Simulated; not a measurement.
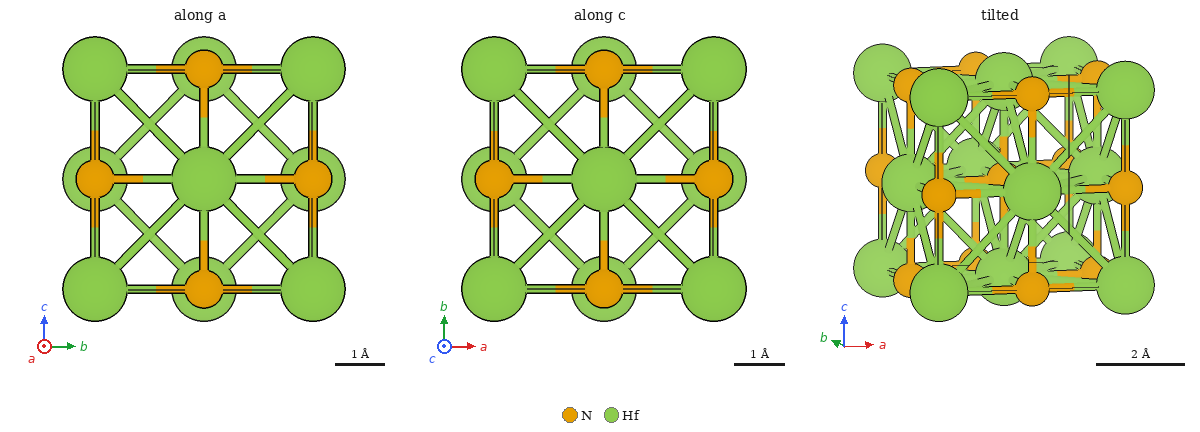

View along the a axis, along the c axis and slightly off an axis, drawn as a ball-and-stick model. The edges of the drawn cell (a repeat of the simulation cell) are marked. Cell: a = 4.473 Å, b = 4.473 Å, c = 4.518 Å, α = 90.00°, β = 90.00°, γ = 90.00°.

Summary of the structure:

The compound is HfN. Strictly the space group is I4/mmm (No. 139, within 0.01 Å). It is a distorted form of a face-centred cubic structure, space group Fm-3m (No. 225) within 0.25 Å: rock salt (NaCl type). Atoms per cell: 8 (4 Hf, 4 N).

Origin of the cell: a structure as deposited in the Crystallography Open Database. The cell was then strained or its atoms displaced on purpose. It was run through an electronic-structure code as a DFT input.

Time and hardware: the run behind this (2 atoms in its input) took 3.7 s (wall time) on one thread of Intel Xeon Platinum 8488C (Sapphire Rapids), with a peak memory of 0.44 GiB. The host was shared with other jobs. The program was a development build.
